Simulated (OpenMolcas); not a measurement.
V⁴⁺: multiconfigurational calculation

V⁴⁺, among 6 point charges of −1 e at 2.04 Å, tetragonal octahedron (D4h), axial distortion 1.02, whose field is part of the energies. Computed at this level: state-averaged SS-CASPT2, IPEA shift 0.25, imaginary shift 0.1 hartree, closed shells 3s 3p correlated, active space 1 electron in the shell 3d, basis ANO-RCC-VTZP, DKH2 scalar Hamiltonian, spin-orbit coupling by RASSI with atomic mean-field integrals (OpenMolcas).

### Results in brief

- outcome: converged
- energy of the lowest spin-free term: −951.15082 hartree
- energy of the lowest spin-orbit level: −951.15159 hartree
- CASPT2 correlation energy: −0.2660 hartree
- largest spread among components of a term: 0.0 cm⁻¹
- lowest reference weight: 0.961
- hardware: 1 thread of Arm Neoverse V1, 112 GiB of memory available, shared host
- wall time: 0.77 s

### Notes

To bear in mind: point charges lack covalency, field too small at true ligand charges.

### The input
```
&GATEWAY
Coord
1

V 0.0 0.0 0.0
Basis=ANO-RCC-VTZP
Group=XYZ
NoMove
AngMom=0.0 0.0 0.0
AMFI
XField
3 Angstrom 0
2.040000 0.000000 0.000000 -1.000000
0.000000 2.040000 0.000000 -1.000000
0.000000 0.000000 2.080800 -1.000000
&SEWARD
&RASSCF
FileOrb=start.orb
Symmetry=1
Spin=2
nActEl=1 0 0
Inactive=3 6
Ras2=5 0
CIRoot=5 5 1
SDav=5
CIMx=300
Iter=120 100
PrWF=0.3
OrbListing=Nothing
MaxOrb=0
>>> COPY $Project.JobIph JOB001
&RASSI
NrOfJobIphs=1 5
1 2 3 4 5
IphNames
JOB001
EJob
SpinOrbit
DIPRint=1.0
SOCoupling=1000.0
Subsets=2
Property=9
'ANGMOM' 1 'ANGMOM' 2 'ANGMOM' 3 'MLTPL  1' 1 'MLTPL  1' 2 'MLTPL  1' 3
'AMFI' 1 'AMFI' 2 'AMFI' 3
SOProperty=3
'ANGMOM' 1 'ANGMOM' 2 'ANGMOM' 3
>>> COPY JOB001 $Project.JobIph
&CASPT2
Multistate=5 1 2 3 4 5
NoMult
Frozen=2 3
IPEA=0.25
Imaginary=0.1
MaxIter=60
WThr=0.0 0.3 0.05
PrWF=0.5
NoMix
```

The file start.orb holds starting orbitals from an earlier step. A driver script formed the levels outside the program, from RASSI's spin-orbit matrix and the CASPT2 energies (for multi-state variants, the effective Hamiltonian), averaged over the components of each term or state. The log and the time are those of the CASPT2 step.

Run as:
```bash
OMP_NUM_THREADS=1 MOLCAS_MEM=1689 MOLCAS_PROJECT=a pymolcas a.inp > a.log  # once for each step of the input, in one work folder
```

### The program's output (extracts)
```
--- CASPT2 ---
Orbital specifications:
      -----------------------

      Symmetry species                           1   2
                                                ag  au
      Frozen orbitals                            2   3
      Inactive orbitals                          1   3
      Active orbitals                            5   0
      Secondary orbitals                        22  23
      Deleted orbitals                           0   0
      Number of basis functions                 30  29
Type of calculation                        SS-CASPT2
      Fock operator                              state-specific
      IPEA shift                                 0.25
      Real shift                                 0.00
      Imaginary shift                            0.10
      The input orbitals will be transformed to quasi-canonical
Reference energy:        -950.8848057128
      E2 (Non-variational):      -0.2659484165
      Shift correction:          -0.0000706282
      E2 (Variational):          -0.2660190446
      Total energy:            -951.1508247574
      Residual norm:              0.0000000399
      Reference weight:           0.96121
      Contributions to the CASPT2 correlation energy
      Active & Virtual Only:         -0.0000000002
      One Inactive Excited:          -0.0564599872
      Two Inactive Excited:          -0.2094884291
Reference energy:        -950.8848057128
      E2 (Non-variational):      -0.2659484640
      Shift correction:          -0.0000706282
      E2 (Variational):          -0.2660190922
      Total energy:            -951.1508248050
      Residual norm:              0.0000000399
      Reference weight:           0.96121
      Contributions to the CASPT2 correlation energy
      Active & Virtual Only:         -0.0000000002
      One Inactive Excited:          -0.0564600350
      Two Inactive Excited:          -0.2094884288
::    CASPT2 Root  1     Total energy:   -951.15082476
::    CASPT2 Root  2     Total energy:   -951.15082480
::    CASPT2 Root  3     Total energy:   -951.14944530
::    CASPT2 Root  4     Total energy:   -951.14289704
::    CASPT2 Root  5     Total energy:   -951.14110318
```

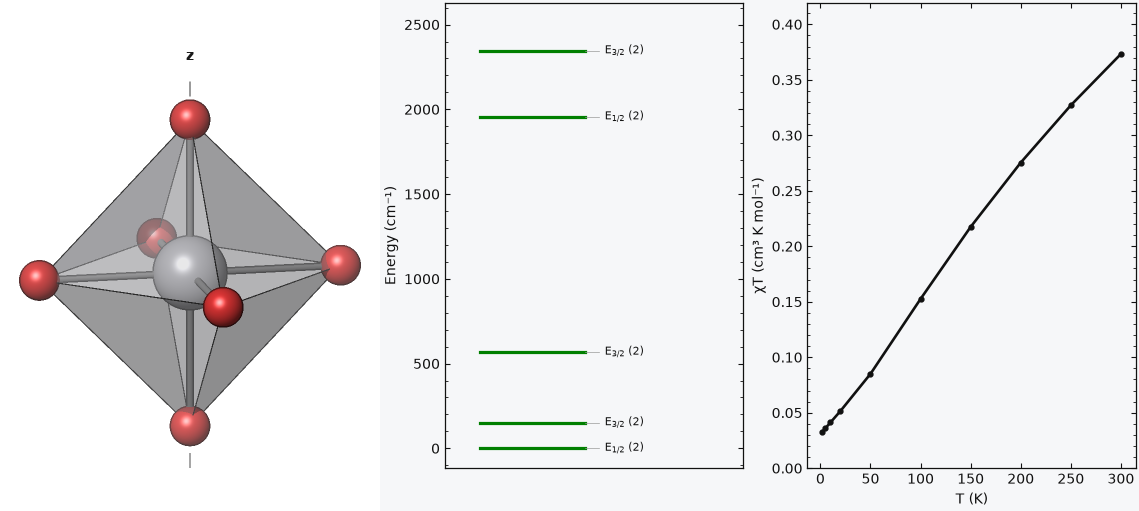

**Figure 1.** V⁴⁺ (3d) among 6 point charges of −1 e at 2.04 Å, arranged as: tetragonal octahedron (D4h), axial distortion 1.02, with its levels and susceptibility. Labels give the representation in O, Td, D4 or D3 as the site allows (double group for half-integer spin) where it could be assigned and, in brackets, the degeneracy; spin-free states, where drawn, share the zero of the spin-orbit levels. Powder susceptibility by Van Vleck's formula. The ground level is E₁/₂, a Kramers doublet, 100 % from states of spin multiplicity 2. Its principal g values are 0.05, 0.70 and 0.70, easy-plane. The next level lies at 151 cm⁻¹ (E₃/₂). χT is 0.0329 cm³ K mol⁻¹ at 2 K and 0.373 at 300 K, an effective moment of 1.73 μB.
